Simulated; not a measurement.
# Spin–orbit coupling in the absorption of CdSe

CdSe in the cubic space group F4̄3m; a = 6.141 Å. Both runs use PBE on 8 × 8 × 8 k-points, from independent transitions between the bands; one adds spin–orbit coupling. The plot shows ε₂.

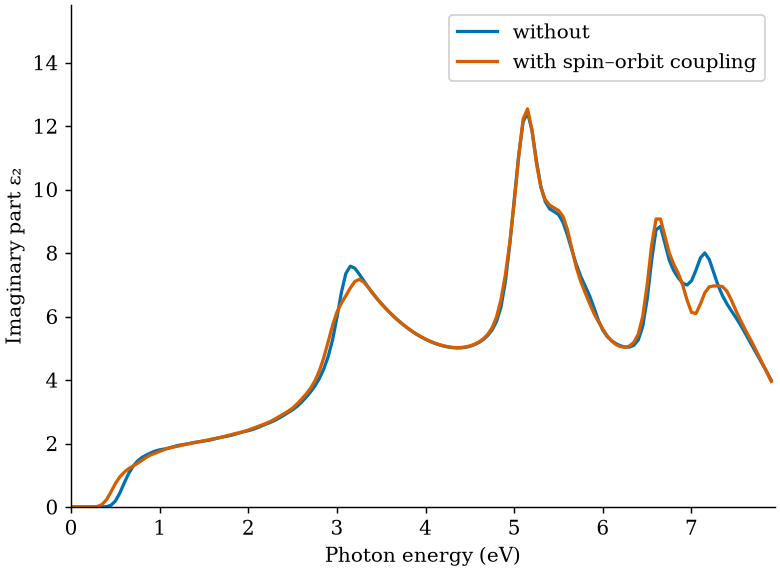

| run | smallest vertical gap (eV) | ε∞ | one peak of ε₂ (eV) |
| --- | --- | --- | --- |
| without | 0.55 | 8.31 | 5.1 |
| with spin–orbit coupling | 0.43 | 8.45 | 5.1 |

The coupling changes the smallest vertical gap by −0.12 eV. In the range drawn the two curves lie at most 12 % of the tallest peak apart. Small bumps can be left over from the k-mesh. The attraction between electron and hole is left out; it would move strength to lower energies. Local fields are left out. PBE as a rule gives too small a gap.

Unless a measurement is named, the values are calculated.

Wall times of the underlying runs (SCF and optical response, CdSe, 2 atoms, k-mesh 6×6×6, cutoff 420 eV, dense mesh 8×8×8), all on 4 threads of Arm Neoverse V1, shared host:

| level | wall time |
| --- | --- |
| PBE | 12 s |
| PBE, spin-orbit | 80 s |
